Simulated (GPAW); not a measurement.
**CaSe (Fm-3m): birefringence under uniaxial strain**

Cubic CaSe (Fm-3m) is strained along the cube axis z = [001] with x and y held fixed, and the static electronic response is computed along x and z.

It takes space group Fm-3m (No. 225, cubic). Conventional cell: a = 5.912 Å, b = 5.912 Å, c = 5.912 Å, α = 90.00°, β = 90.00°, γ = 90.00°. Se on site b is surrounded by 6 Ca at 2.96 Å. Ca on site a is surrounded by 6 Se at 2.96 Å.

Method: GPAW 26.7.0, PBE, RPA, k-mesh 10×10×10, local fields up to 50 eV, Lorentzian half width 0.15 eV.

Launch of the response step: `OMP_NUM_THREADS=1 python df.py`. The series took 14.0 min in all, its band step included, on 1 thread of Arm Neoverse V1 (shared host).

```
strain along z (%)  ε∞ along x  ε∞ along z  ε_z − ε_x
              -2.0      5.1843      5.2451    +0.0608
              -1.0      5.1682      5.1973    +0.0291
              +0.0      5.1532      5.1532    +0.0000
              +1.0           ?           ?          ?
              +2.0      5.1252      5.0751    -0.0501
              +3.0      5.1116      5.0403    -0.0713
```

To first order the splitting is linear in the strain, ε_z − ε_x = −ε² (p₁₁ − p₁₂) · strain.

Working, on the rows shown:

| x = strain | y = ε_z − ε_x |
| --- | --- |
| -0.02 | 0.0608 |
| -0.01 | 0.0291 |
| 0 | 0 |
| 0.02 | -0.0501 |
| 0.03 | -0.0713 |

Means: x̄ = 0.004, ȳ = -0.0063. Σ(x − x̄)(y − ȳ) = -0.004522, Σ(x − x̄)² = 0.00172. Slope = -0.004522 / 0.00172 = -2.629; intercept = ȳ − slope · x̄ = 0.0042163. The line misses the rows shown by at most 0.0042.

Question: Predict the last column of the withheld row from the fit.

Answer: At x = 0.01 the line gives y = -0.022074. The run gave -0.0263, so the interpolation is off by 0.0042, 3 % of the range in the table.

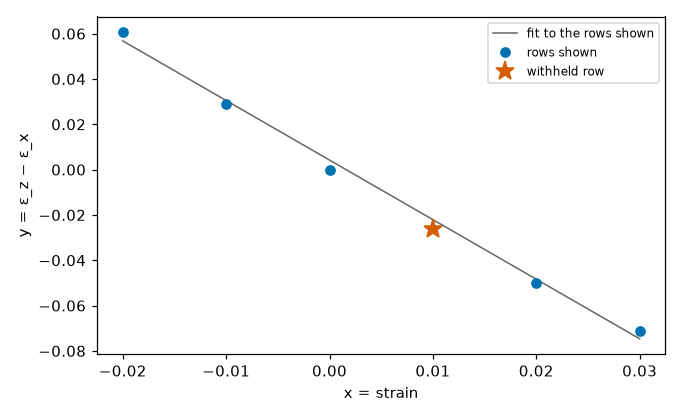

Between the rows on either side of x = 0 the slope is (-0.0263 − 0.0291) / (0.01 − (-0.01)) = -2.77. So p₁₁ − p₁₂ = +2.77 / 5.15² = +0.104, and 1 % of strain gives n_z − n_x = -0.0061. These are long-wavelength values at fixed fractional positions; over small gaps they hang strongly on the gap. The cell comes from an older database entry, whose edges can be off by a per cent or so. Excitons are left out; PBE gaps are as a rule too small. The values come from a sum over the points of one k-mesh and carry its error, which grows as the direct gap shrinks. Spin-orbit coupling is left out.

[Logs are printed without paths, hosts, clocks, repeated set-up lines and the standing remarks that a program may print on its own settings, such as how far it seeks lower states.]
